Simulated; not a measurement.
Single-point calculation, with input and output: CoSn₂ (part 1 of 2)

System: CoSn₂ (I4/mcm, 6 atoms in the cell).
Method: DFT r2SCAN, scalar-relativistic, plane waves, PAW, spin-polarised.

The structure derives from an entry of the Crystallography Open Database. It belongs to a series of runs on one base structure; here: structure reported for this formula (I4/mcm, No. 140). Figures and captions count atoms from 1; the log counts them from 0 in places.

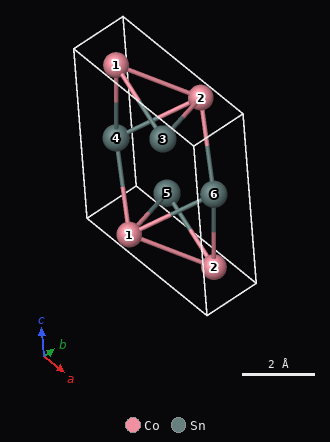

Fig. 1: The input geometry (ball-and-stick view of the cell of the calculation, seen slightly off an axis; atoms are numbered from 1 in the order of the input). An atom can appear more than once, as a periodic image. Near neighbours in the periodic cell (some may lie outside the picture): Co has 2 Co at 2.73 Å and 8 Sn at 2.76 Å; Sn has 4 Co at 2.76 Å and 1 Sn at 2.84 Å.

### The input
```yaml
crystal:
  lattice:
    - [-3.1825, 3.1825, 2.7285]
    - [3.1825, -3.1825, 2.7285]
    - [3.1825, 3.1825, -2.7285]
  atoms:
    - { symbol: Co, position: [0.25, 0.25, 0.0], spin: 3.0 }
    - { symbol: Co, position: [0.75, 0.75, 0.0], spin: 3.0 }
    - { symbol: Sn, position: [0.658, 0.158, 0.816] }
    - { symbol: Sn, position: [0.158, 0.342, 0.5] }
    - { symbol: Sn, position: [0.342, 0.842, 0.184] }
    - { symbol: Sn, position: [0.842, 0.658, 0.5] }
basis:
  ecutwfc: 500
kpoints:
  mp_grid: { grid: [4, 4, 4] }
hamiltonian:
  xc: r2scan
scf:
  occupations: { method: gaussian, width: 0.1 }
  lower_state_search: "off"
output:
  forces: true
  stress: true
  eigenvalues: true
  populations: true
magnetization:
  spin_polarized: true
```

Run as:
```bash
dft run input.yaml --threads 1 --pin off --max-ram 3072MiB --backend cpu --events-out ev --progress --plain --runs-dir out
```

### Output
```
Engine: dft, aarch64-unknown-linux-gnu
Pseudopotentials: kind: paw
Pseudopotential: Co, paw, valence charge 17, recommended cutoff 500 eV (meta_gga), Co.paw
Pseudopotential: Sn, paw, valence charge 14, recommended cutoff 500 eV (meta_gga), Sn.paw
Functional definition: r2SCAN
  parameter k0 = 0.174
  parameter k1 = 0.065
  parameter a1 = 4.9479
  exchange = r2scan_x(k0 = k0, k1 = k1, a1 = a1)
  correlation = r2scan_c
Crystal: 6 atoms, lattice volume = 110.540 Å³
Basis set: ecut = 500 eV, 2773 PW (Γ), exchange–correlation on 160×160×160 points (64 copies of the dense FFT grid, shifted against one another)
Bands: 58, of which v1, the nominal top of the filled ones, is band 45 counted from 1 (44 counted from 0)
Symmetry: 16 space group operations
Space group: I4/mcm (ITA 140), of the structure as read, at distance tolerance 4.8e-5 Å
Magnetic group: BNS 140.541 (UNI 1201), of the structure as read, at distance tolerance 4.8e-5 Å
k-points: 13 of 64
Non-local potential: Co, projectors of the file, l = 0: 3, l = 1: 2, l = 2: 3, l = 3: 1
Non-local potential: Sn, projectors of the file, l = 0: 2, l = 1: 2, l = 2: 2, l = 3: 2
PAW form: soft (Blöchl's): semilocal exchange-correlation on the pseudo side does not see the compensation charge
PAW frozen core: Co, regenerated for the run's functional (the file was generated under x = pbe(κ = 0.804, μ = 0.2195149727645171), c = pbe(β = 0.06672455060314922))
PAW frozen core: Sn, regenerated for the run's functional (the file was generated under x = pbe(κ = 0.804, μ = 0.2195149727645171), c = pbe(β = 0.06672455060314922))
PAW one-centre angular grid: Co, 590 points (default); XC on 160 Gauss nodes
PAW one-centre angular grid: Sn, 590 points (default); XC on 249 of its mesh's 2787 points in the sphere
Initial density: superposition of atomic densities (chi_scale 0.1, normalization cell)
Starting moments: Σ|m| = 6 μB on 2 of 6 sites
Initial wavefunctions: pseudopotential atomic-orbital guess
Functional: x = r2scan, c = r2scan; τ floored in thin density (d = 2e-4 eV/Å³)
SCF iter   1: F=-34387.757038 eV  HF=-34418.555539 eV  |F-HF|=3.08e1  |Δ(HF+E_count)|=         —  Δρ=1.97e-1 (↑3.27e-2 ↓1.97e-1)  dr2=3.69e1  dr2_τ=2.17e-1  dr2_m=1.26e1  M=1.790 μB ∫|m|=2.345 μB  β_m=0.30  ethr=3.10e-3  ⟨swp⟩=8.1  Hψ=6317  notcnv=0  defer=8
preconditioner: auto → Kerker (q_TF=auto, 2.636 Å⁻¹)  [metal: Δε(μ)=0.045 eV  Ē_g=18.049 eV  σ=0.100 eV  W_gap=0.25  n_scr=34 (ndim 8)  ℏωp=30.4 eV  f_vac=0.000  D(μ)=4.67/eV (n_scr^D=42)]
spin=Collinear: Kerker preconditioning applied to the charge; magnetization (m = ρ↑ − ρ↓) channel mixes plain (no charge-response kernel on spin).
SCF iter   2: F=-34410.532090 eV  HF=-34416.477803 eV  |F-HF|=5.95e0  |Δ(HF+E_count)|=    2.08e0  Δρ=9.62e-2 (↑9.62e-2 ↓2.97e-2)  dr2=7.27e0  dr2_τ=1.58e-1  dr2_m=1.81e0  M=3.691 μB ∫|m|=4.786 μB  β_m=0.30  ethr=3.10e-3  ⟨swp⟩=3.0  Hψ=3360  notcnv=0  defer=160  κ⁻¹=1.0e0(r=1)
SCF iter   3: F=-34415.620425 eV  HF=-34415.979317 eV  |F-HF|=3.59e-1  |Δ(HF+E_count)|=   4.98e-1  Δρ=7.50e-2 (↑6.49e-2 ↓7.50e-2)  dr2=1.80e0  dr2_τ=1.82e-1  dr2_m=4.81e0  M=2.720 μB ∫|m|=3.967 μB  β_m=0.58  ethr=3.10e-3  ⟨swp⟩=2.3  Hψ=2396  notcnv=0  defer=141
Mixer restart at iter 3: flushing history
spin-set hold released at iteration 3 (the charge has settled, or the pull on large starting moments outlasts its swing): the magnetisation degrees of freedom join the quasi-Newton model from the next iteration; the mixer history was flushed
SCF iter   4: F=-34416.138057 eV  HF=-34416.363089 eV  |F-HF|=2.25e-1  |Δ(HF+E_count)|=   3.84e-1  Δρ=3.64e-2 (↑3.50e-2 ↓3.64e-2)  dr2=1.08e0  dr2_τ=4.15e-2  dr2_m=1.18e0  M=2.579 μB ∫|m|=3.814 μB  β_m=1.20  ethr=2.00e-3  ⟨swp⟩=1.6  Hψ=1789  notcnv=0  defer=144  κ⁻¹=1.0e0(r=1)
SCF iter   5: F=-34416.561391 eV  HF=-34416.552716 eV  |F-HF|=8.67e-3  |Δ(HF+E_count)|=   1.90e-1  Δρ=8.48e-3 (↑8.48e-3 ↓7.11e-3)  dr2=3.99e-1  dr2_τ=2.45e-3  dr2_m=5.19e-3  M=2.534 μB ∫|m|=3.553 μB  β_m=1.20  ethr=1.19e-3  ⟨swp⟩=2.3  Hψ=1845  notcnv=0  defer=142  κ⁻¹=2.1e-2(r=2)
SCF iter   6: F=-34416.680912 eV  HF=-34416.726429 eV  |F-HF|=4.55e-2  |Δ(HF+E_count)|=   1.74e-1  Δρ=7.25e-3 (↑7.25e-3 ↓5.32e-3)  dr2=1.69e-1  dr2_τ=5.86e-4  dr2_m=2.36e-2  M=2.473 μB ∫|m|=3.305 μB  β_m=1.20  ethr=4.43e-4  ⟨swp⟩=2.0  Hψ=1952  notcnv=0  defer=145  κ⁻¹=1.4e-2(r=3)
SCF iter   7: F=-34416.732269 eV  HF=-34416.767153 eV  |F-HF|=3.49e-2  |Δ(HF+E_count)|=   4.07e-2  Δρ=5.29e-3 (↑5.29e-3 ↓3.74e-3)  dr2=7.44e-2  dr2_τ=3.06e-4  dr2_m=1.09e-3  M=2.325 μB ∫|m|=2.913 μB  β_m=1.20  ethr=1.88e-4  ⟨swp⟩=2.2  Hψ=2957  notcnv=0  defer=146  κ⁻¹=6.4e-3(r=4)
SCF iter   8: F=-34416.746909 eV  HF=-34416.768424 eV  |F-HF|=2.15e-2  |Δ(HF+E_count)|=   1.27e-3  Δρ=4.53e-3 (↑4.53e-3 ↓3.16e-3)  dr2=5.19e-2  dr2_τ=2.62e-4  dr2_m=9.23e-4  M=2.322 μB ∫|m|=2.914 μB  β_m=1.20  ethr=8.26e-5  ⟨swp⟩=1.1  Hψ=1711  notcnv=0  defer=141  κ⁻¹=5.2e-5(r=5)
SCF iter   9: F=-34416.770624 eV  HF=-34416.770628 eV  |F-HF|=3.85e-6  |Δ(HF+E_count)|=   2.20e-3  Δρ=1.96e-3 (↑1.33e-3 ↓1.96e-3)  dr2=3.61e-3  dr2_τ=6.01e-5  dr2_m=1.72e-3  M=2.293 μB ∫|m|=2.875 μB  β_m=1.20  ethr=5.77e-5  ⟨swp⟩=1.4  Hψ=1501  notcnv=0  defer=141  κ⁻¹=5.8e-6(r=6)
SCF iter  10: F=-34416.771748 eV  HF=-34416.771289 eV  |F-HF|=4.58e-4  |Δ(HF+E_count)|=   6.61e-4  Δρ=1.04e-3 (↑1.04e-3 ↓7.60e-4)  dr2=1.69e-3  dr2_τ=2.24e-5  dr2_m=3.45e-5  M=2.302 μB ∫|m|=2.897 μB  β_m=1.20  ethr=4.01e-6  ⟨swp⟩=2.0  Hψ=2298  notcnv=0  defer=141  κ⁻¹=4.3e-6(r=7)
SCF iter  11: F=-34416.770878 eV  HF=-34416.772363 eV  |F-HF|=1.48e-3  |Δ(HF+E_count)|=   1.07e-3  Δρ=1.07e-3 (↑9.93e-4 ↓1.07e-3)  dr2=3.35e-3  dr2_τ=1.48e-5  dr2_m=6.53e-6  M=2.305 μB ∫|m|=2.913 μB  β_m=1.20  ethr=1.87e-6  ⟨swp⟩=2.0  Hψ=1831  notcnv=0  defer=141  κ⁻¹=4.1e-6(r=8)
SCF iter  12: F=-34416.772295 eV  HF=-34416.772685 eV  |F-HF|=3.90e-4  |Δ(HF+E_count)|=   3.22e-4  Δρ=4.73e-4 (↑4.04e-4 ↓4.73e-4)  dr2=7.53e-4  dr2_τ=1.84e-6  dr2_m=2.41e-6  M=2.311 μB ∫|m|=2.927 μB  β_m=1.20  ethr=1.87e-6  ⟨swp⟩=2.0  Hψ=2454  notcnv=0  defer=141  κ⁻¹=4.6e-6(r=8)
SCF iter  13: F=-34416.772696 eV  HF=-34416.772698 eV  |F-HF|=2.32e-6  |Δ(HF+E_count)|=   1.32e-5  Δρ=2.18e-4 (↑2.18e-4 ↓9.41e-5)  dr2=7.32e-5  dr2_τ=4.49e-7  dr2_m=1.13e-5  M=2.316 μB ∫|m|=2.934 μB  β_m=1.20  ethr=8.37e-7  ⟨swp⟩=1.2  Hψ=1485  notcnv=0  defer=141  κ⁻¹=9.8e-6(r=8)
SCF iter  14: F=-34416.772717 eV  HF=-34416.772763 eV  |F-HF|=4.55e-5  |Δ(HF+E_count)|=   6.44e-5  Δρ=3.36e-4 (↑1.29e-4 ↓3.36e-4)  dr2=1.67e-4  dr2_τ=7.60e-7  dr2_m=1.21e-5  M=2.324 μB ∫|m|=2.950 μB  β_m=1.20  ethr=8.13e-8  ⟨swp⟩=2.0  Hψ=2187  notcnv=0  defer=141  κ⁻¹=4.8e-6(r=8)
SCF iter  15: F=-34416.772754 eV  HF=-34416.772803 eV  |F-HF|=4.90e-5  |Δ(HF+E_count)|=   4.05e-5  Δρ=2.56e-4 (↑1.11e-4 ↓2.56e-4)  dr2=1.14e-4  dr2_τ=3.37e-7  dr2_m=5.57e-6  M=2.327 μB ∫|m|=2.956 μB  β_m=1.20  ethr=8.13e-8  ⟨swp⟩=2.0  Hψ=1709  notcnv=0  defer=141  κ⁻¹=1.3e-5(r=8)
SCF iter  16: F=-34416.772820 eV  HF=-34416.772817 eV  |F-HF|=2.51e-6  |Δ(HF+E_count)|=   1.39e-5  Δρ=4.95e-5 (↑3.08e-5 ↓4.95e-5)  dr2=3.29e-6  dr2_τ=1.82e-8  dr2_m=2.14e-7  M=2.330 μB ∫|m|=2.961 μB  β_m=1.20  ethr=8.13e-8  ⟨swp⟩=2.0  Hψ=1683  notcnv=0  defer=141  κ⁻¹=4.4e-6(r=8)
SCF iter  17: F=-34416.772823 eV  HF=-34416.772821 eV  |F-HF|=1.79e-6  |Δ(HF+E_count)|=   4.15e-6  Δρ=2.66e-5 (↑2.37e-5 ↓2.66e-5)  dr2=7.59e-7  dr2_τ=1.50e-8  dr2_m=2.16e-8  M=2.332 μB ∫|m|=2.963 μB  β_m=1.20  ethr=3.66e-9  ⟨swp⟩=2.0  Hψ=2176  notcnv=0  defer=141  κ⁻¹=9.2e-6(r=8)
SCF iter  18: F=-34416.772824 eV  HF=-34416.772824 eV  |F-HF|=4.18e-7  |Δ(HF+E_count)|=   2.60e-6  Δρ=1.27e-5 (↑1.14e-5 ↓1.27e-5)  dr2=1.34e-7  dr2_τ=3.25e-9  dr2_m=5.55e-8  M=2.333 μB ∫|m|=2.964 μB  β_m=1.20  ethr=8.43e-10  ⟨swp⟩=2.0  Hψ=2554  notcnv=0  defer=141  κ⁻¹=1.2e-5(r=8)
SCF iter  19: F=-34416.772825 eV  HF=-34416.772825 eV  |F-HF|=1.35e-7  |Δ(HF+E_count)|=   7.21e-7  Δρ=6.39e-6 (↑5.83e-6 ↓6.39e-6)  dr2=3.92e-8  dr2_τ=1.06e-9  dr2_m=1.63e-8  M=2.334 μB ∫|m|=2.965 μB  β_m=1.20  ethr=1.11e-10  ⟨swp⟩=12.0  Hψ=6968  notcnv=0  κ⁻¹=6.1e-6(r=8)
SCF iter  20: F=-34416.772825 eV  HF=-34416.772825 eV  |F-HF|=6.73e-8  |Δ(HF+E_count)|=   1.66e-7  Δρ=5.31e-6 (↑2.69e-6 ↓5.31e-6)  dr2=3.58e-8  dr2_τ=3.43e-10  dr2_m=5.41e-9  M=2.334 μB ∫|m|=2.965 μB  β_m=1.20  ethr=4.36e-11  ⟨swp⟩=4.5  Hψ=4604  notcnv=0  κ⁻¹=4.5e-6(r=8)
SCF iter  21: F=-34416.772825 eV  HF=-34416.772825 eV  |F-HF|=1.21e-8  |Δ(HF+E_count)|=   1.26e-7  Δρ=1.74e-6 (↑1.73e-6 ↓1.74e-6)  dr2=6.61e-9  dr2_τ=6.93e-11  dr2_m=1.39e-9  M=2.334 μB ∫|m|=2.966 μB  ethr=3.98e-11  ⟨swp⟩=4.7  Hψ=4876  notcnv=0
SCF 1 converged in 21 iterations: F = -34416.772825 eV  dr2 = 6.61e-9
  greatest PAW one-centre occupation: 1.005 electrons in one spin orbital (limit 2), on the Co atom at site 1 (counted from 0), in its partial waves of l = 1
```

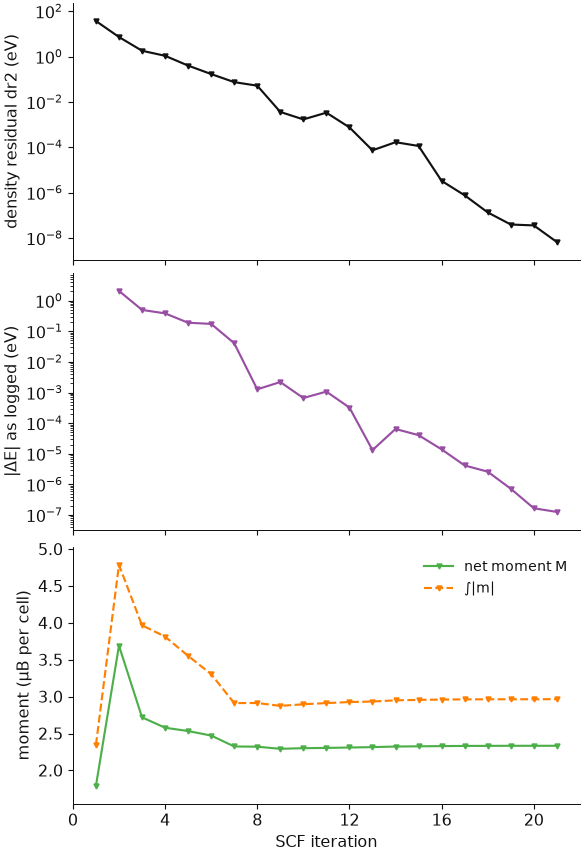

Fig. 2: Convergence of the self-consistent field: density residual dr2, size of the energy change and magnetic moment against the SCF iteration. The residual comes down, with one marked jump up, by a factor of about 2.5, at step 14. The net moment goes from 1.8 to 2.3 μB per cell, with excursions between 1.8 and 3.7 on the way.

Cost: the r2SCAN single point behind this (6 atoms in its input) took 65 s on one thread of Arm Neoverse V1, with a peak memory of 0.77 GiB. The host was shared, so the time is rough. The program was a development build.
